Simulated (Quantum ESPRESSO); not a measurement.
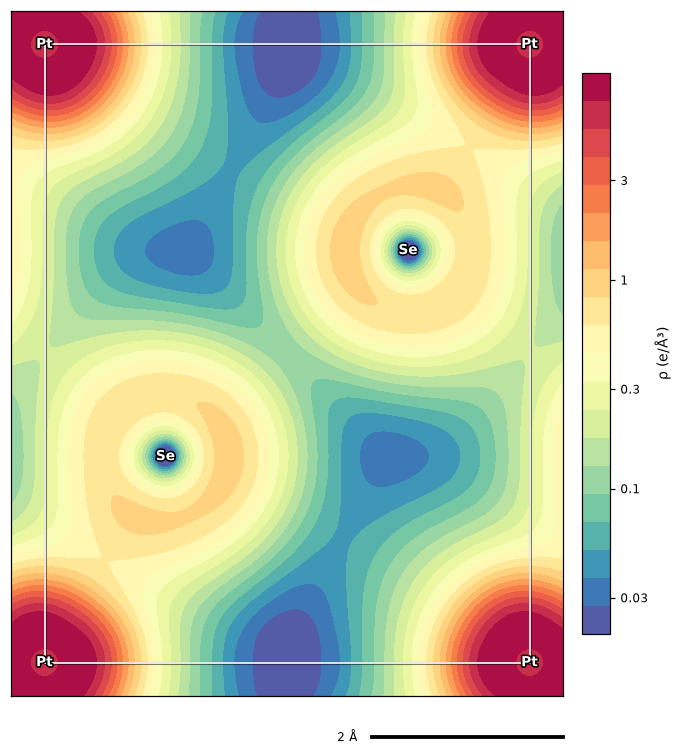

Figure 1: PtSe$_{2}$. Valence charge density (pseudo) on the (110) plane of the conventional cell.

Space group P-3m1.

Theory: Kohn-Sham DFT of a periodic cell, PBE0-1/3, SG15 PBE 1.2 in Quantum ESPRESSO 7.5.

In a pseudopotential calculation such maps are meaningful between the atoms, not at the nuclei.

Describe what can be read from this map.

The plane passes through Pt and Se nuclei.
Pt–Se (2.49 Å): ρ is about 0.61 e/Å³ halfway.
Between the atoms the lowest density in this plane is 0.02 e/Å³.

Cost: the PBE0-1/3 single point behind this (3 atoms in its input) needed 12 min of wall time on 2 MPI ranks of Arm Neoverse V1. The host was shared with other jobs.
